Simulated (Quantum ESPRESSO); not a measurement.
# The crystal structure of SrCoO₃

SrCoO₃ in the tetragonal space group P4/mmm, a = 3.659 Å and c = 3.860 Å. This is the relaxed structure, by LDA in Quantum ESPRESSO.

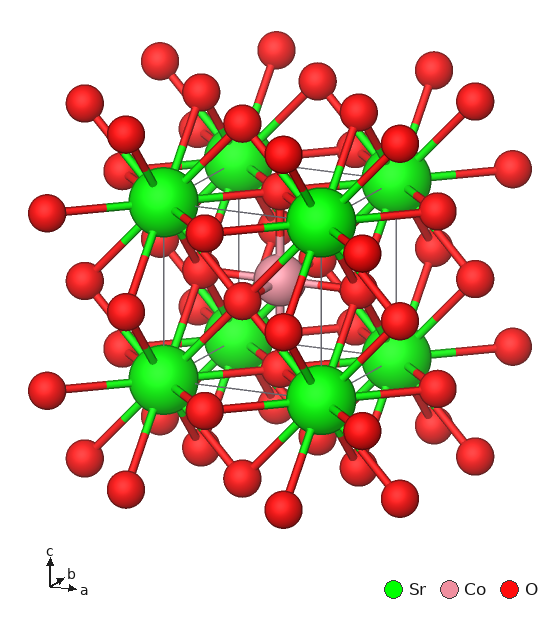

The frame is the conventional cell. Atoms beyond the cell are drawn where they complete the neighbours of those inside.

**How many O atoms surround each Sr, and how are they arranged?** Twelve O, at the corners of a cuboctahedron, 2.59–2.66 Å away.

**By how many O atoms is Co surrounded, and in which shape?** Six O, at the corners of an octahedron, 1.83–1.93 Å away.

Measured cost: 14 min on 4 MPI ranks of Arm Neoverse V1, shared host (Quantum ESPRESSO's pw.x, cell relaxation, LDA, spin-polarised, SrCoO3, 10 atoms, k-mesh 4×6×6, cutoff 612.3 eV).

[This study's Quantum ESPRESSO runs used version 7.5.]
